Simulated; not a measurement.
# Al₂O₃: n-type power factor against doping

Corundum (Al₂O₃) in the trigonal space group R3̄c; a = 4.761 Å and c = 12.996 Å, at 600 K. Bands from the unnamed code (PBE and spin–orbit coupling, 12 × 12 × 12 k-points) were interpolated to a fine mesh. Transport follows from them with one relaxation time τ for all states and with bands that stay as they are when carriers are added. The run uses the measured cell.

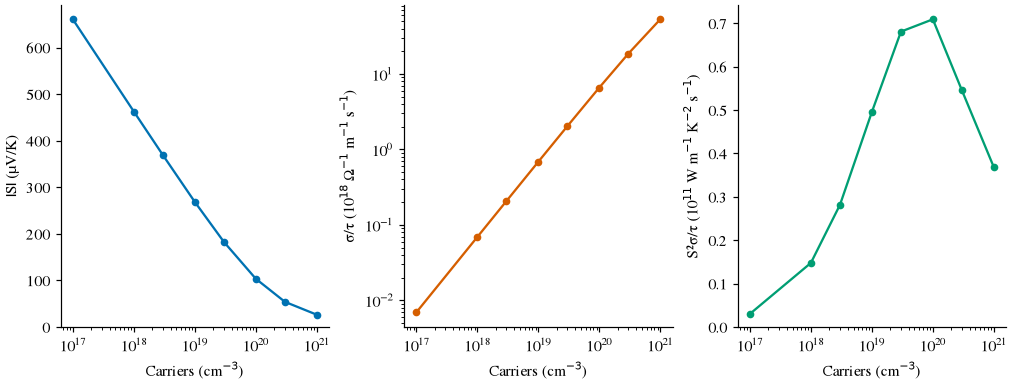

More electrons conduct better but lower |S|; S²σ weighs the two. Of the dopings shown, 10²⁰ cm⁻³ gives the largest S²σ/τ, 7.09 × 10¹⁰ W m⁻¹ K⁻² s⁻¹, with |S| = 104 µV/K. To turn this into a power factor one needs τ, which these bands don't give: with τ = 10 fs it would be 7.1 µW cm⁻¹ K⁻². A crystal with so wide a gap can hardly be doped like this; the curves show what its bands alone would give.

Values given without a source come from calculations.

Measured cost of this study's runs, whether or not they are used above (unnamed code, PBE, spin-orbit, Al2O3, 10 atoms, k-mesh 6×6×6, cutoff 420 eV), all on 4 threads of Arm Neoverse N1, shared host:

| run | dense mesh | wall time |
| --- | --- | --- |
| SCF | – | 20 s |
| SCF, dense-mesh levels and bands, from a saved state | 12×12×12 | 4 min |
| SCF and states at listed k-points, from a saved state | – | 2.8 min |
